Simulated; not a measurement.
# Converging the smearing width for NaC3O3 (Fddd) in a Python loop

A convergence test: the same geometry at several values of the smearing width.

Program: an electronic-structure code. Level of theory: Kohn-Sham DFT, LDA, PAW, plane waves. Results are calculated unless marked as measured.

**1. The starting structure**

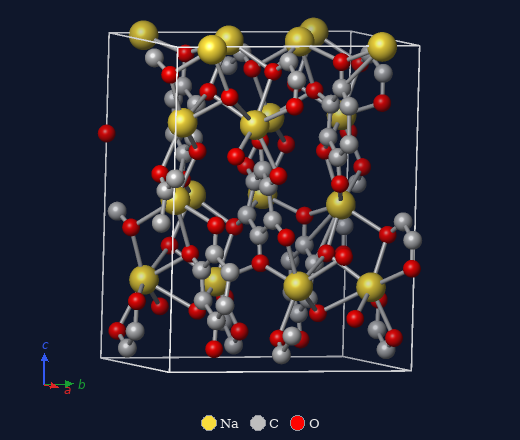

Start, viewed slightly off an axis; sodium yellow, carbon light grey, oxygen red. Bonds to atoms that aren't drawn are left out. Some periodic images of atoms are drawn too.

The cell holds 112 atoms: 16 Na, 48 C and 48 O. Its edges and angles: a = 7.925 Å, b = 11.483 Å, c = 14.321 Å, α = 90.0°, β = 90.0°, γ = 90.0°. NaC3O3, space group Fddd, entry of the Crystallography Open Database, 1 x 1 x 1 conventional cells; every coordinate displaced by a Gaussian of 0.06 A.

**2. Script and output**

ASE makes the structure inside the script; the seeds are typed, so the same atoms come back each time. The 2×1×1 mesh puts more points along the shorter directions, so that along the periodic directions points times cell width come to 11.4 Å or more. No cutoff is typed, so the potentials' recommended one is used (420 eV). The narrowest smearing is the reference; the free energy moves with the width through its entropy term.

Contents of converge.py:

```python
import time
import warnings
import numpy as np
from ase.spacegroup import crystal
import dft as az

warnings.simplefilter("ignore", az.DeckWarning)
u = crystal(['Na', 'C', 'C', 'O', 'O'], [[0.75, 0.89866, 0.25], [0.75, 0.25, 0.14763], [0.90931, 0.24505, 0.19948], [0.75, 0.25, 0.43972], [0.95365, 0.73136, 0.34287]],
            spacegroup=70, setting=1, cellpar=[7.9248, 11.4835, 14.3208, 90, 90, 90])
atoms = u.repeat([1, 1, 1])
atoms.rattle(0.06, seed=30079)
atoms.wrap()
print(atoms.get_chemical_formula(), "-", len(atoms), "atoms; cell", atoms.cell.cellpar().round(3))

base = (
    az.Crystal.from_ase(atoms)
    .calculation()
    .functional("lda")
    .kpoints(2, 1, 1)
    .forces()
    .band_table()
)

def gap_of(report):
    e = np.concatenate(report["eigenvalues_ev"]); f = np.concatenate(report["occupations"])
    f = f / f.max()  # a half-filled level counts on both sides, so the gap is then zero
    return e[f > 0.3].max(), e[f < 0.7].min()

rows = []
for width in [0.5, 0.3, 0.2, 0.1, 0.05, 0.02]:
    start = time.time()
    try:
        r = base.occupations("gaussian", width=width).run(threads=4).report
    except az.DftError as error:
        print(width, 'failed:', str(error)[:110])
        continue
    homo, lumo = gap_of(r)
    rows.append((width, r['free_energy_ev'] / len(atoms), np.array(r['forces_ev_ang']), max(lumo - homo, 0), np.nan, r['n_iterations'], time.time() - start))
    print(width, f"F = {r['free_energy_ev']:.4f} eV, {r['n_iterations']} iterations, {time.time() - start:.0f} s", flush=True)

ref = rows[-1]
scale = np.sqrt(np.mean(ref[2] ** 2))
print(f"r.m.s. force of the reference: {scale:.3f} eV/A")
print("   width  dE (meV/atom)  dF rms (meV/A)  dF (%)  gap (eV)  iter  time (s)")
for name, e, f, gap, p, n, t in rows:
    df = np.sqrt(np.mean((f - ref[2]) ** 2))
    print(f"{str(name):>8s} {1000 * (e - ref[1]):14.2f} {1000 * df:15.2f} {100 * df / scale:7.2f} {gap:9.3f} {n:5d} {t:9.1f}")
```

Started as:

```console
> python converge.py
```

The program printed:

```text
C48Na16O48 - 112 atoms; cell [ 7.925 11.484 14.321 90.    90.    90.   ]
0.5 F = -61739.5654 eV, 8 iterations, 30 s
0.3 F = -61739.2329 eV, 10 iterations, 30 s
0.2 F = -61739.1817 eV, 15 iterations, 37 s
0.1 F = -61739.1714 eV, 15 iterations, 37 s
0.05 F = -61739.1714 eV, 15 iterations, 39 s
0.02 F = -61739.1714 eV, 15 iterations, 39 s
r.m.s. force of the reference: 4.056 eV/A
   width  dE (meV/atom)  dF rms (meV/A)  dF (%)  gap (eV)  iter  time (s)
     0.5          -3.52          102.95    2.54     0.707     8      30.4
     0.3          -0.55           41.95    1.03     0.587    10      29.7
     0.2          -0.09           14.69    0.36     0.500    15      37.1
     0.1          -0.00            0.26    0.01     0.441    15      36.7
    0.05          -0.00            0.00    0.00     0.439    15      38.7
    0.02           0.00            0.00    0.00     0.439    15      38.9
```

Wall time 3.5 min (4 threads of Arm Neoverse V2, shared host); peak memory 4.8 GiB.

**3. Analysis**

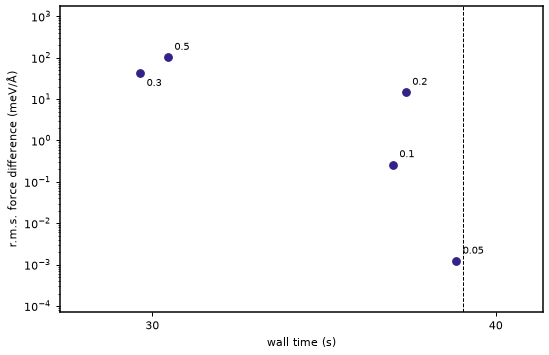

Force difference against time; the dashed line is the time of the reference run (0.02).

**4. Summary of results**

- reference run: 0.02, 39 s
- r.m.s. force component of the reference: 4.06 eV/Å
- largest r.m.s. force difference: 103 meV/Å (0.5)
- smallest r.m.s. force difference: 0.00122 meV/Å (0.05)
- energy differences: -3.52 to 0 meV/atom

In words: Widths up to 0.2 eV keep the forces within 1 % of those at the narrowest. That holds here because a gap keeps the occupations nearly whole; it need not in a metal. The cell is far from relaxed, so 1 % of its forces is a lenient mark. The library's default PAW files were made with PBE. The k-sampling is coarse for a crystal this narrow and wasn't tested: gaps can be off by tenths of an eV or more and small forces by their own size; differences on the same mesh are the more reliable part, a hybrid's apart.

[Logs are printed without paths, hosts, clocks, repeated set-up lines and the standing remarks that a program may print on its own settings, such as how far it seeks lower states.]

[Hosts, paths, dates, database ids (printed as entryN), source tags and the programs' standing remarks are cut or masked in the printed files.]

[Scripts of this kind were picked in part by their result: those with far moves, changed bonds, near-zero gaps or large misses at database cells are mostly left out.]
